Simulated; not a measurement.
Single-point calculation of RbBr

The run: single-point calculation of RbBr (2 atoms in the cell). Method and program: DFT, r2SCAN, PAW with the program's default frozen-core files, scalar-relativistic; levels at fixed fractional wave vectors of a strained or displaced cell, no spin polarisation.

The structure derives from a Materials Project entry. It belongs to a series of runs on one base structure; here: under 10 GPa. Figures and captions count atoms from 1; the log counts them from 0 in places.

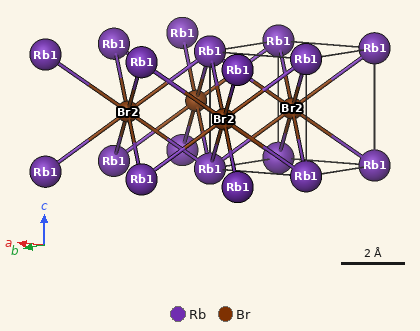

Fig. 1: The structure as given in the input (ball-and-stick view of the cell of the calculation, repeated 2 × 2 × 1, seen at an oblique angle; atoms are numbered from 1 in the order of the input).

The input:
```yaml
crystal:
  lattice:
    - [3.7546327567, 0.0, 0.0]
    - [0.0, 3.7546327567, 0.0]
    - [0.0, 0.0, 3.7546327567]
  atoms:
    - { symbol: Rb, position: [0.0, 0.0, 0.0] }
    - { symbol: Br, position: [0.5, 0.5, 0.5] }
kpoints:
  mp_grid: { grid: [6, 6, 6] }
scf:
  occupations: { method: fixed }
  convergence: { dr2_threshold: 1.0e-10 }
hamiltonian:
  xc: r2scan
  pseudopotentials: { kind: paw }
output:
  forces: true
  stress: true
  eigenstates:
    kpoints:
      - [0.0, 0.0, 0.0]
      - [0.0, 0.5, 0.5]
      - [0.5, 0.0, 0.5]
      - [0.5, 0.5, 0.0]
      - [-0.5, -0.5, -0.5]
      - [0.0, -0.5, 0.0]
      - [0.0, 0.0, -0.5]
      - [-0.5, 0.0, 0.0]
  eigenvalues: true
```

Run on 1 thread of Intel Xeon (Sapphire Rapids), 64 GiB of memory available, shared host.

Command:
```bash
dft run input.yaml --threads 1 --pin off --max-ram 3072MiB --backend cpu --events-out ev --progress --plain --runs-dir out
```

What the program printed:
```
Engine: dft, x86_64-unknown-linux-gnu
Pseudopotentials: kind: paw
Pseudopotential: Rb, paw, valence charge 9, recommended cutoff 500 eV (meta_gga), Rb.paw
Pseudopotential: Br, paw, valence charge 7, recommended cutoff 500 eV (meta_gga), Br.paw
Functional definition: r2SCAN
  parameter k0 = 0.174
  parameter k1 = 0.065
  parameter a1 = 4.9479
  exchange = r2scan_x(k0 = k0, k1 = k1, a1 = a1)
  correlation = r2scan_c
Crystal: 2 atoms, lattice volume = 52.930 Å³
Basis set: ecut = 500 eV, 1357 PW (Γ), exchange–correlation on 120×120×120 points (64 copies of the dense FFT grid, shifted against one another)
Bands: 12, of which v1, the nominal top of the filled ones, is band 8 counted from 1 (7 counted from 0)
Symmetry: 48 space group operations
Space group: Pm-3m (ITA 221), of the structure as read, at distance tolerance 3.8e-5 Å
k-points: 20 of 216
Non-local potential: Rb, projectors of the file, l = 0: 3, l = 1: 2, l = 2: 2
Non-local potential: Br, projectors of the file, l = 0: 2, l = 1: 2, l = 2: 2
PAW form: soft (Blöchl's): semilocal exchange-correlation on the pseudo side does not see the compensation charge
PAW frozen core: Rb, regenerated for the run's functional (the file was generated under x = pbe(κ = 0.804, μ = 0.2195149727645171), c = pbe(β = 0.06672455060314922))
PAW frozen core: Br, regenerated for the run's functional (the file was generated under x = pbe(κ = 0.804, μ = 0.2195149727645171), c = pbe(β = 0.06672455060314922))
PAW one-centre angular grid: Rb, 302 points (default); XC on 160 Gauss nodes
PAW one-centre angular grid: Br, 302 points (default); XC on 160 Gauss nodes
Initial density: superposition of atomic densities (neutral atoms: chi_scale 0, normalization atom), corrected by the library's trained network
Initial wavefunctions: pseudopotential atomic-orbital guess
Functional: x = r2scan, c = r2scan; τ floored in thin density (d = 2e-4 eV/Å³)
SCF iter   1: F=—  HF=-6074.354082 eV  |F-HF|=—  |Δ(HF+E_count)|=         —  Δρ=3.27e-3  dr2=3.64e-3  dr2_τ=5.85e-3  ethr=1.77e-3  ⟨swp⟩=6.4  Hψ=1447  notcnv=0  defer=33
preconditioner: auto → none  [insulator: Δε(μ)=5.664 eV  Ē_g=15.004 eV  n_scr=6 (ndim 8)  ℏωp=19.1 eV  f_vac=0.000  ε∞_Penn≈2.6]
SCF iter   2: F=—  HF=-6074.378554 eV  |F-HF|=—  |Δ(HF+E_count)|=   2.45e-2  Δρ=1.77e-3  dr2=5.43e-4  dr2_τ=1.19e-4  ethr=2.27e-5  ⟨swp⟩=3.0  Hψ=645  notcnv=0  defer=37
SCF iter   3: F=—  HF=-6074.378762 eV  |F-HF|=—  |Δ(HF+E_count)|=   2.08e-4  Δρ=4.16e-4  dr2=3.03e-5  dr2_τ=4.95e-6  ethr=3.39e-6  ⟨swp⟩=2.0  Hψ=283  notcnv=0  defer=37
SCF iter   4: F=—  HF=-6074.378779 eV  |F-HF|=—  |Δ(HF+E_count)|=   1.67e-5  Δρ=2.10e-5  dr2=2.06e-7  dr2_τ=3.58e-8  ethr=1.90e-7  ⟨swp⟩=2.4  Hψ=385  notcnv=0  defer=30
SCF iter   5: F=—  HF=-6074.378777 eV  |F-HF|=—  |Δ(HF+E_count)|=   1.14e-6  Δρ=5.29e-6  dr2=6.53e-9  dr2_τ=1.79e-9  ethr=1.29e-9  ⟨swp⟩=2.0  Hψ=397  notcnv=0  defer=14
SCF iter   6: F=—  HF=-6074.378777 eV  |F-HF|=—  |Δ(HF+E_count)|=   8.72e-9  Δρ=1.04e-6  dr2=3.71e-10  dr2_τ=2.61e-11  ethr=4.08e-11  ⟨swp⟩=2.0  Hψ=381  notcnv=0  defer=14
SCF iter   7: F=-6074.378777 eV  HF=-6074.378777 eV  |F-HF|=9.09e-13  |Δ(HF+E_count)|=  2.30e-10  Δρ=2.07e-7  dr2=3.09e-11  dr2_τ=9.39e-13  ethr=1.00e-12  ⟨swp⟩=8.1  Hψ=1519  notcnv=0
SCF 1 converged in 7 iterations: F = -6074.378777 eV  dr2 = 3.09e-11
  greatest PAW one-centre occupation: 0.974 electrons in one spin orbital (limit 2), on the Rb atom at site 0 (counted from 0), in its partial waves of l = 0
```

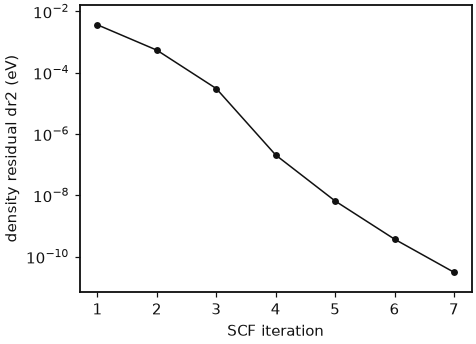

Fig. 2: Convergence of the self-consistent field: density residual dr2 against the SCF iteration. The residual falls at every step.

```
NSCF: frozen V_eff on 8 k-points
SCF converged after 7 iterations
Free energy (F): -6074.378777 eV
Harris-Foulkes:  -6074.378777 eV  (|F-HF|=9.09e-13)
Internal energy: -6074.378777 eV  (E = F + TS)
E sigma→0 (E₀):  -6074.378777 eV
Fermi energy:    5.130174 eV
--- Per-component energies (eV) ---
  E_band       = -58.024765
  E_kinetic    = 333.427954
  E_local      = -600.543009  (includes V_loc(G=0)·N_el)
  E_nonlocal   = 243.025221
  E_hartree    = 135.215469
  E_xc         = -379.136518
  E_vxc        = -269.817330  (∫ρ·V_xc dr)
  E_paw        = -4905.004353  (= ΣΔE_a)
  E_vpaw       = -48.123558  (= ΣTr[D̂ρ^β])
  E_aug_tail   = -0.000001  (compensation charges beyond the density's cutoff)
  E_vtau       = 13.574996  (kinetic-family band-sum trace: ∫τ·v_τ [+ j·A + Jᵃ·Aᵃ] dr)
  E_ewald      = -901.058420
  E_core_change = -0.305121  (= ΣΔE_core)
  E_smearing   = -0.000000  (= −TS)
  E_closure    = -0.000000  (closes the sum)
  Σ components = -6074.378777   (vs F -6074.378777, Δ=0.00e0)
--- Forces (eV/Å), atoms counted from 1 ---
  atom   1  Rb     0.00000000    -0.00000000     0.00000000
  atom   2  Br     0.00000000    -0.00000000    -0.00000000
  max |Σ_I F_I| component: 2.01e-29 eV/Å
--- Stress (GPa, compression-positive) ---
        9.980159       0.000000       0.000000
        0.000000       9.980159       0.000000
        0.000000       0.000000       9.980159
  P = ⅓ Tr σ = 9.9802 GPa (99.802 kbar)
--- Band table (eV; the first three rows and the last of 20) ---
  k-point 0: bands = ["-20.5579", "-8.5120", "-3.9014", "-3.9014", "-3.9014", "5.0148", "5.0148", "5.0148", "10.7280", "10.7280", "11.3775", "16.5331"]
  k-point 1: bands = ["-20.5399", "-8.5375", "-3.9411", "-3.8676", "-3.8676", "4.2452", "4.9444", "4.9444", "10.9974", "11.5914", "12.3208", "16.4043"]
  k-point 2: bands = ["-20.5035", "-8.5987", "-3.9788", "-3.7983", "-3.7983", "3.0705", "4.7982", "4.7982", "11.7623", "13.4092", "14.1906", "15.6428"]
  k-point 19: bands = ["-20.3679", "-7.8779", "-4.3628", "-4.3628", "-4.3628", "2.9170", "2.9170", "2.9170", "15.2005", "15.2005", "15.2005", "16.8754"]
```

Results in brief:

```csv
quantity,value
outcome,converged
space group (tolerance 0.01 Å),Pm-3m (221)
electrons treated,16
free energy,−6074.3788 eV
Fermi energy,5.130 eV
gap on the k-point mesh,5.60 eV
pressure,9.98 GPa
largest force (length of the vector),under 0.001 eV/Å
wall time,3.4 s
peak memory,0.44 GiB
```

Remarks:

The cell is under a pressure of 10.0 GPa at this level, so it is not at its equilibrium volume.
